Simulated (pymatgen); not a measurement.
# Sr₁₁InSb₉: powder lines when the lattice is scaled

Sr₁₁InSb₉ in the orthorhombic space group Iba2, with a = 12.389 Å, b = 13.100 Å and c = 17.497 Å. Kinematic patterns for X-rays of 1.39222 Å, computed for this cell and for copies with all axes scaled by −1.0 % and +2.0 %.

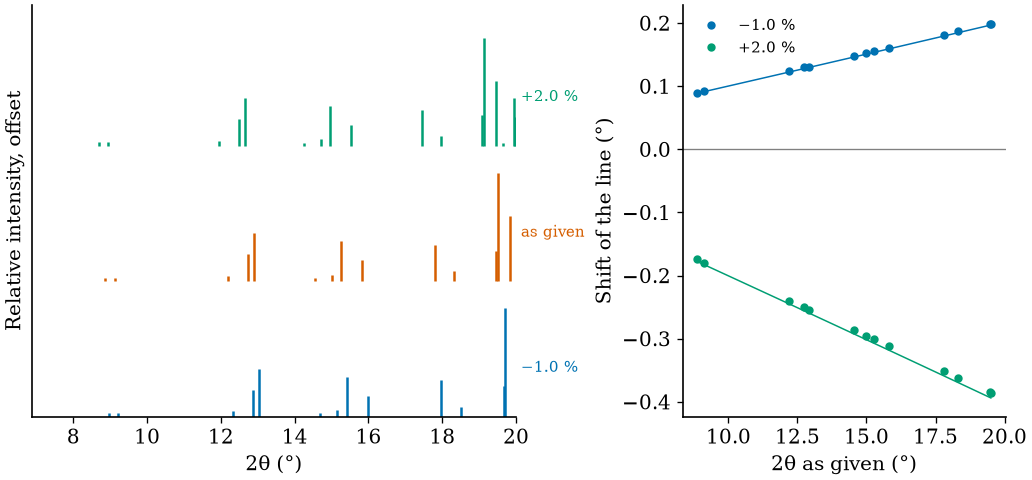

When every axis grows by 2.0 %, (110) at 8.87° moves by −0.17° and (123) at 19.51° by −0.39°. Differentiating Bragg's law gives Δ(2θ) = −2 tan θ · Δd/d (the curves on the right), so the same strain shifts lines at high angles most. That's why lattice constants are best taken from them.

Measured cost of the runs behind these results (pymatgen, X-ray powder pattern, Sr11InSb9): 3 runs, 2.6 to 2.7 s each, on 1 thread of Arm Neoverse N1, shared host.
